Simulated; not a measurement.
Geometry relaxation, with input and output: Al$_{36}$Co (part 1 of 4)

- system: Al$_{36}$Co (slab, 37 atoms in the cell)
- method: DFT PBE, scalar-relativistic, plane waves, PAW, spin-polarised

The structure derives from a Materials Project entry. The input holds or restrains some coordinates. Forces given for the steps count only the free coordinates. It belongs to a series of runs on one base structure; here: Co at a top Al site, atoms relaxed. Figures and captions count atoms from 1; the log counts them from 0 in places.

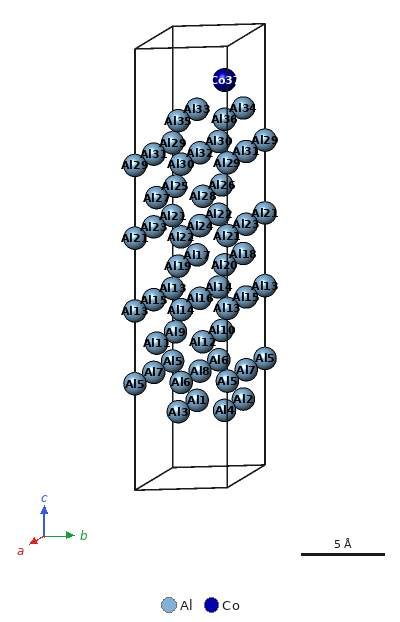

The input geometry (spheres-only view of the cell of the calculation, with the vacuum cut short, seen slightly off an axis; atoms are numbered from 1 in the order of the input). An atom can appear more than once, as a periodic image.

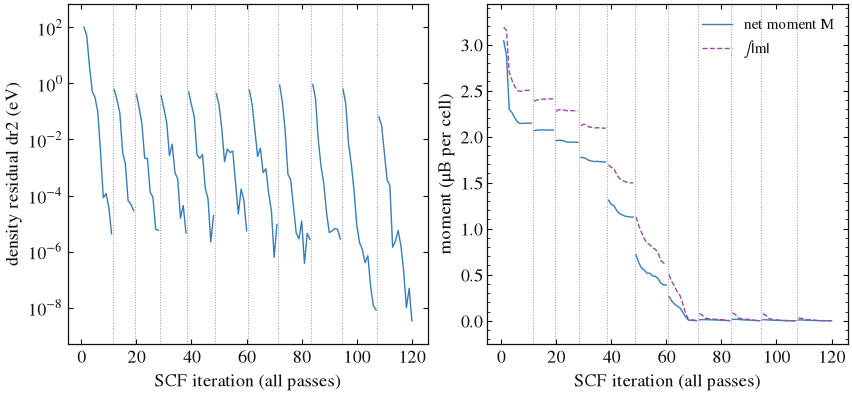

Convergence of the self-consistent field: density residual dr2 and magnetic moment against the SCF iteration. The dotted lines part the SCF passes of the relaxation: geometry steps, rejected trials and re-solves on a re-selected basis. The 11 passes take 8 to 13 iterations each, 120 in all. The net moment goes from 3.0 to 0.0 μB per cell, and ∫|m| falls to zero.

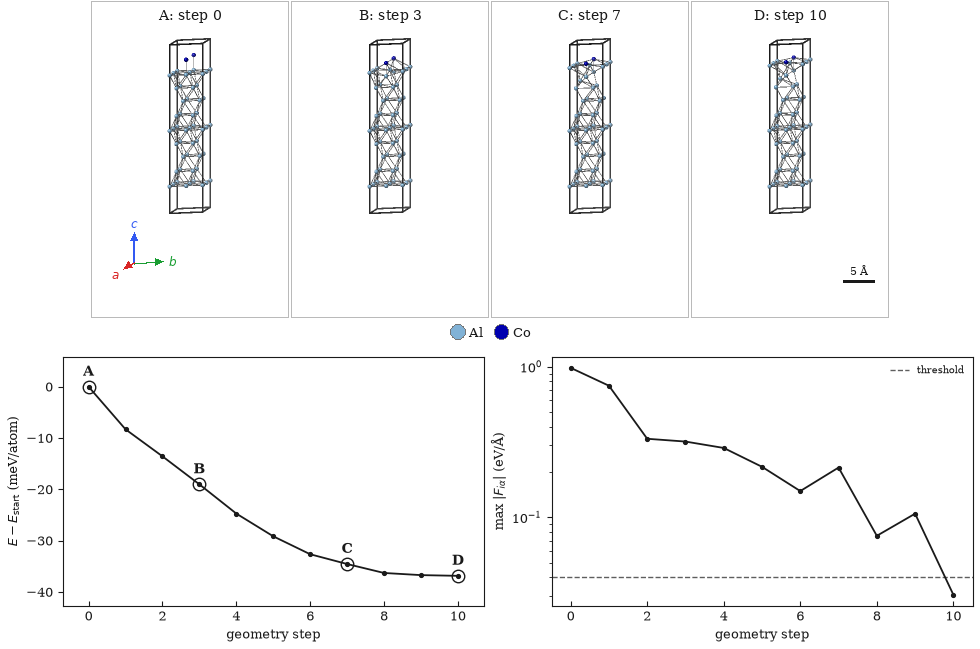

Frames of the restrained relaxation (ball-and-stick view of the cell of the calculation, with the vacuum cut short (origin shifted), seen slightly off an axis) above the curves, on which the letters mark them (the first geometry is step 0 here and step 1 in the log).

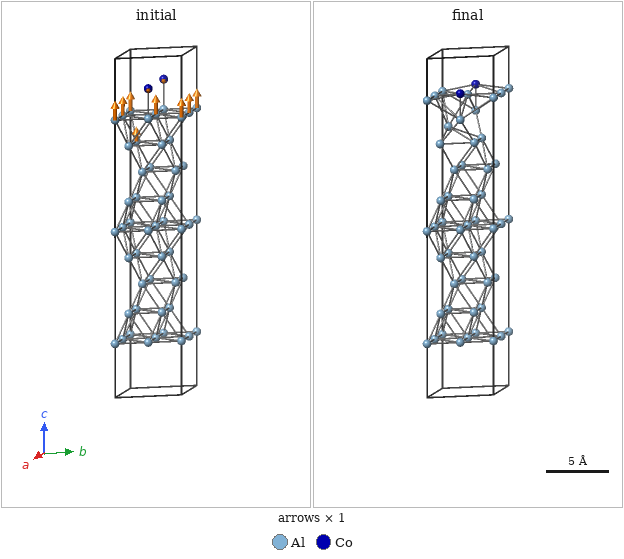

Before (left) and after (right) the restrained relaxation, at one scale (ball-and-stick view of the cell of the calculation, with the vacuum cut short (origin shifted), seen slightly off an axis). The orange arrows give the displacements, at true length. After 10 geometry steps the energy has fallen by 36.8 meV per atom. The largest force component goes from 0.98 to 0.031 eV/Å. The largest moves, 1.61 Å, are those of Al33, Al34 and Al35. Largest moves by element: Al 1.61 Å, Co 0.42 Å. The cell stays as it was. Among the contacts that change: Al29–Al33 2.817 → 4.073 Å, Al33–Co37 3.761 → 2.863 Å, Al26–Al30 2.817 → 3.712 Å, Al33–Al36 2.827 → 3.299 Å. New bonds form: Al33–Co37 (3.76 → 2.86 Å), Al34–Co37 (3.76 → 2.86 Å), Al35–Co37 (3.76 → 2.86 Å). (Atoms are counted from 1 in the order of the input.)

The input that produced these results follows, with the program's output.

## Input file
```yaml
crystal:
  lattice:
    - [5.65415404, 0.0, 0.0]
    - [-2.82707702, 4.89664104, 0.0]
    - [0.0, 0.0, 40.8519863132]
  atoms:
    - { symbol: Al, position: [0.166666665, 0.33333333, 0.244786139] }
    - { symbol: Al, position: [0.166666665, 0.83333333, 0.244786139] }
    - { symbol: Al, position: [0.666666665, 0.33333333, 0.244786139] }
    - { symbol: Al, position: [0.666666665, 0.83333333, 0.244786139] }
    - { symbol: Al, position: [0.0, 0.0, 0.3010012384] }
    - { symbol: Al, position: [0.0, 0.5, 0.3010012384] }
    - { symbol: Al, position: [0.5, 0.0, 0.3010012384] }
    - { symbol: Al, position: [0.5, 0.5, 0.3010012384] }
    - { symbol: Al, position: [0.333333335, 0.16666667, 0.3572163289] }
    - { symbol: Al, position: [0.333333335, 0.66666667, 0.3572163289] }
    - { symbol: Al, position: [0.833333335, 0.16666667, 0.3572163289] }
    - { symbol: Al, position: [0.833333335, 0.66666667, 0.3572163289] }
    - { symbol: Al, position: [0.0, 0.0, 0.4134314283] }
    - { symbol: Al, position: [0.0, 0.5, 0.4134314283] }
    - { symbol: Al, position: [0.5, 0.0, 0.4134314283] }
    - { symbol: Al, position: [0.5, 0.5, 0.4134314283] }
    - { symbol: Al, position: [0.166666665, 0.33333333, 0.4696465188] }
    - { symbol: Al, position: [0.166666665, 0.83333333, 0.4696465188] }
    - { symbol: Al, position: [0.666666665, 0.33333333, 0.4696465188] }
    - { symbol: Al, position: [0.666666665, 0.83333333, 0.4696465188] }
    - { symbol: Al, position: [0.0, 0.0, 0.5258616093] }
    - { symbol: Al, position: [0.0, 0.5, 0.5258616093] }
    - { symbol: Al, position: [0.5, 0.0, 0.5258616093] }
    - { symbol: Al, position: [0.5, 0.5, 0.5258616093] }
    - { symbol: Al, position: [0.333333335, 0.16666667, 0.5820767086] }
    - { symbol: Al, position: [0.333333335, 0.66666667, 0.5820767086] }
    - { symbol: Al, position: [0.833333335, 0.16666667, 0.5820767086] }
    - { symbol: Al, position: [0.833333335, 0.66666667, 0.5820767086] }
    - { symbol: Al, position: [0.0, 0.0, 0.6382917991] }
    - { symbol: Al, position: [0.0, 0.5, 0.6382917991] }
    - { symbol: Al, position: [0.5, 0.0, 0.6382917991] }
    - { symbol: Al, position: [0.5, 0.5, 0.6382917991] }
    - { symbol: Al, position: [0.166666665, 0.33333333, 0.6945068985] }
    - { symbol: Al, position: [0.166666665, 0.83333333, 0.6945068985] }
    - { symbol: Al, position: [0.666666665, 0.33333333, 0.6945068985] }
    - { symbol: Al, position: [0.666666665, 0.83333333, 0.6945068985] }
    - { symbol: Co, position: [0.666666665, 0.83333333, 0.755213861], spin: 3.0 }
basis:
  ecutwfc: 420.0
  fft_grid_basis: typed
kpoints:
  mp_grid: { grid: [6, 6, 1] }
hamiltonian:
  xc: pbe
  pseudopotentials: { kind: paw }
scf:
  occupations: { method: gaussian, width: 0.1 }
output:
  forces: true
  eigenvalues: true
  populations: true
efield:
  axis: 3
  dipole_correction: true
  ramp_width: 0.04
magnetization:
  spin_polarized: true
relax:
  adjacent_minimum: "off"
  f_tol: 0.04
  max_steps: 40
  constraints: [{ sites: [0, 1, 2, 3, 4, 5, 6, 7, 8, 9, 10, 11, 12, 13, 14, 15] }]
```

Launched with:
```bash
dft run input.yaml --threads 4 --pin off --max-ram 8847MiB --backend cpu --events-out ev --progress --plain --runs-dir out
```

## What the program printed
```
Engine: dft, aarch64-unknown-linux-gnu
Pseudopotentials: kind: paw
Pseudopotential: Al, paw, valence charge 3, recommended cutoff 420 eV (normal), Al.paw
Pseudopotential: Co, paw, valence charge 17, recommended cutoff 420 eV (normal), Co.paw
Functional definition: PBE
  parameter kappa = 0.804
  parameter beta = 0.06672455060314922
  exchange = pbe_x(kappa = kappa, mu = beta*pi^2/3)
  correlation = pbe_c(beta = beta)
Crystal: 37 atoms, lattice volume = 1131.043 Å³
Basis set: ecut = 420 eV, 22157 PW (Γ), exchange–correlation on 80×80×576 points (8 copies of the dense FFT grid, shifted against one another)
Bands: 101, of which v1, the nominal top of the filled ones, is band 63 counted from 1 (62 counted from 0)
Symmetry: 6 space group operations
k-points: 7 of 36 (time reversal used)
Non-local potential: Al, projectors of the file, l = 0: 2, l = 1: 2, l = 2: 1
Non-local potential: Co, projectors of the file, l = 0: 3, l = 1: 2, l = 2: 3, l = 3: 1
PAW form: soft (Blöchl's): semilocal exchange-correlation on the pseudo side does not see the compensation charge
PAW one-centre angular grid: Al, 110 points (default); XC on 64 Gauss nodes
PAW one-centre angular grid: Co, 590 points (default); XC on 64 Gauss nodes
Initial density: superposition of atomic densities (neutral atoms: chi_scale 0, normalization atom)
Starting moments: Σ|m| = 3 μB on 1 of 37 sites
Initial wavefunctions: pseudopotential atomic-orbital guess
Functional: x = pbe(κ = 0.804, μ = 0.2195149727645171), c = pbe(β = 0.06672455060314922)
SCF iter   1: F=—  HF=-24473.884543 eV  |F-HF|=—  |Δ(HF+E_count)|=         —  Δρ=1.09e-2 (↑1.04e-2 ↓1.09e-2)  dr2=1.02e2  dr2_m=3.13e-2  M=3.041 μB ∫|m|=3.189 μB  β_m=1.00  ethr=3.10e-3  p=0.000 e·Å  D=5.56e-7 V/Å  ΔV_dip=-0.00 eV  dr2_dipole=1.10e1  V_vac-E_F(+/−)=6.94/6.94 eV  ⟨swp⟩=8.1  Hψ=7832  notcnv=0  defer=35
Mixer restart at iter 1: flushing history
efield: sawtooth ramp at fractional position 0.9800 (placed from the atoms, in the widest stretch of the axis that holds none; the zero of the levels goes with the place), width 0.0400; the density the first Hamiltonian is built on has a dipole p = 0.000 e·Å; the dipole correction subtracts the counter field D = 5.56e-7 V/Å, which shifts the + side's vacuum level by -0.00 eV against the − side's; the planar-averaged density in the ramp window peaks in size at 1.6e-6 e/Å³
preconditioner: auto → LDOS  [metal: Δε(μ)=0.006 eV  Ē_g=6.570 eV  σ=0.100 eV  W_gap=0.04  n_scr=138 (ndim 8)  ℏωp=11.9 eV  f_vac=0.397  D(μ)=29.11/eV (n_scr^D=166)]
spin=Collinear: LDOS preconditioning applied to the charge; magnetization (m = ρ↑ − ρ↓) channel mixes plain (no charge-response kernel on spin).
SCF iter   2: F=—  HF=-24471.144529 eV  |F-HF|=—  |Δ(HF+E_count)|=    2.74e0  Δρ=9.03e-3 (↑9.03e-3 ↓7.67e-3)  dr2=4.91e1  dr2_m=6.78e-2  M=2.885 μB ∫|m|=3.154 μB  β_m=0.57  ethr=3.10e-3  p=0.026 e·Å  D=4.19e-3 V/Å  ΔV_dip=-0.17 eV  dr2_dipole=5.84e0  V_vac-E_F(+/−)=5.77/5.94 eV  ⟨swp⟩=2.0  Hψ=2008  notcnv=0  defer=318
density mixer auto → msr1: a metal under ldos (density of states about μ 1.20 of a free-electron gas's, 138 screened modes)
SCF iter   3: F=—  HF=-24469.336051 eV  |F-HF|=—  |Δ(HF+E_count)|=    1.81e0  Δρ=9.71e-3 (↑5.98e-3 ↓9.71e-3)  dr2=3.88e0  dr2_m=5.47e-1  M=2.296 μB ∫|m|=2.698 μB  β_m=0.79  ethr=3.10e-3  p=0.125 e·Å  D=1.99e-2 V/Å  ΔV_dip=-0.81 eV  dr2_dipole=1.73e0  V_vac-E_F(+/−)=3.11/3.92 eV  ⟨swp⟩=4.5  Hψ=2486  notcnv=0  defer=387
SCF iter   4: F=—  HF=-24469.597937 eV  |F-HF|=—  |Δ(HF+E_count)|=   2.62e-1  Δρ=3.24e-3 (↑3.24e-3 ↓2.52e-3)  dr2=5.17e-1  dr2_m=4.37e-2  M=2.261 μB ∫|m|=2.614 μB  β_m=0.79  ethr=3.10e-3  p=0.034 e·Å  D=5.43e-3 V/Å  ΔV_dip=-0.22 eV  dr2_dipole=5.15e-2  V_vac-E_F(+/−)=4.03/4.26 eV  ⟨swp⟩=3.3  Hψ=1996  notcnv=0  defer=390
SCF iter   5: F=—  HF=-24469.613456 eV  |F-HF|=—  |Δ(HF+E_count)|=   1.55e-2  Δρ=1.12e-3 (↑1.12e-3 ↓8.39e-4)  dr2=3.12e-1  dr2_m=2.92e-3  M=2.205 μB ∫|m|=2.544 μB  β_m=0.76  ethr=4.13e-4  p=0.045 e·Å  D=7.24e-3 V/Å  ΔV_dip=-0.30 eV  dr2_dipole=9.20e-2  V_vac-E_F(+/−)=3.90/4.20 eV  ⟨swp⟩=2.2  Hψ=1999  notcnv=0  defer=394
SCF iter   6: F=—  HF=-24469.619033 eV  |F-HF|=—  |Δ(HF+E_count)|=   5.58e-3  Δρ=5.00e-4 (↑5.00e-4 ↓4.98e-4)  dr2=9.46e-2  dr2_m=4.34e-4  M=2.158 μB ∫|m|=2.501 μB  β_m=0.76  ethr=2.49e-4  p=0.048 e·Å  D=7.69e-3 V/Å  ΔV_dip=-0.31 eV  dr2_dipole=3.52e-2  V_vac-E_F(+/−)=3.81/4.13 eV  ⟨swp⟩=1.4  Hψ=1502  notcnv=0  defer=390
SCF iter   7: F=—  HF=-24469.616781 eV  |F-HF|=—  |Δ(HF+E_count)|=         —  Δρ=2.23e-4 (↑1.83e-4 ↓2.23e-4)  dr2=3.42e-3  dr2_m=1.66e-4  M=2.144 μB ∫|m|=2.493 μB  β_m=0.76  ethr=7.57e-5  p=0.059 e·Å  D=9.41e-3 V/Å  ΔV_dip=-0.38 eV  dr2_dipole=1.34e-3  V_vac-E_F(+/−)=3.69/4.08 eV  ⟨swp⟩=1.5  Hψ=1513  notcnv=0  defer=390
SCF iter   8: F=—  HF=-24469.617131 eV  |F-HF|=—  |Δ(HF+E_count)|=   3.50e-4  Δρ=1.07e-4 (↑4.77e-5 ↓1.07e-4)  dr2=8.30e-5  dr2_m=4.79e-5  M=2.143 μB ∫|m|=2.496 μB  β_m=0.88  ethr=2.73e-6  p=0.063 e·Å  D=1.00e-2 V/Å  ΔV_dip=-0.41 eV  dr2_dipole=3.79e-5  V_vac-E_F(+/−)=3.66/4.07 eV  ⟨swp⟩=2.6  Hψ=2158  notcnv=0  defer=390
SCF iter   9: F=—  HF=-24469.617295 eV  |F-HF|=—  |Δ(HF+E_count)|=   1.63e-4  Δρ=6.93e-5 (↑3.79e-5 ↓6.93e-5)  dr2=1.18e-4  dr2_m=5.37e-6  M=2.146 μB ∫|m|=2.503 μB  β_m=0.77  ethr=6.64e-8  p=0.066 e·Å  D=1.05e-2 V/Å  ΔV_dip=-0.43 eV  dr2_dipole=3.13e-5  V_vac-E_F(+/−)=3.65/4.08 eV  ⟨swp⟩=3.1  Hψ=2550  notcnv=0  defer=390
SCF iter  10: F=—  HF=-24469.617291 eV  |F-HF|=—  |Δ(HF+E_count)|=   3.21e-6  Δρ=2.85e-5 (↑2.85e-5 ↓2.68e-5)  dr2=3.80e-5  dr2_m=1.25e-6  M=2.146 μB ∫|m|=2.503 μB  β_m=0.74  ethr=6.64e-8  p=0.065 e·Å  D=1.04e-2 V/Å  ΔV_dip=-0.42 eV  dr2_dipole=5.22e-6  V_vac-E_F(+/−)=3.65/4.08 eV  ⟨swp⟩=2.6  Hψ=2326  notcnv=0  defer=390
SCF iter  11: F=-24469.617287 eV  HF=-24469.617290 eV  |F-HF|=2.80e-6  |Δ(HF+E_count)|=   1.77e-6  Δρ=1.77e-5 (↑9.11e-6 ↓1.77e-5)  dr2=4.31e-6  dr2_m=7.98e-7  M=2.146 μB ∫|m|=2.504 μB  ethr=3.04e-8  p=0.065 e·Å  D=1.04e-2 V/Å  ΔV_dip=-0.43 eV  dr2_dipole=6.55e-7  V_vac-E_F(+/−)=3.65/4.08 eV  ⟨swp⟩=55.9  Hψ=13727  notcnv=0
SCF 1 converged in 11 iterations: F = -24469.617287 eV  dr2 = 4.31e-6
  greatest PAW one-centre occupation: 1.003 electrons in one spin orbital (limit 2), on the Co atom at site 36 (counted from 0), in its partial waves of l = 1
relax step   1: F+E_penalty+E_count = -24469.61728682 eV  Δ(F+E_penalty+E_count) = +0.000e0 eV  max|allowed force component| = 9.827e-1 eV/Å  Δτ_max = 0.0000 Å  (11 SCF iters, dr2 threshold 4.00e-5 eV, accepted)
Initial density: handed on by an earlier stage of this run
Starting moments: Σ|m| = 3 μB on 1 of 37 sites; this step starts from the density that it was given
Initial wavefunctions: those handed on with the density
iter 1 solved again at ethr=4.81e-4 eV; its pass at ethr=3.10e-3 eV (dr2=6.01e-1 eV) is discarded
```

Timing: the PBE relaxation behind this (37 atoms in its input) needed 15 min (wall time) on 4 threads of Arm Neoverse V2, with a peak memory of 3.2 GiB. The host was shared, so the time is rough. The program was a development build.
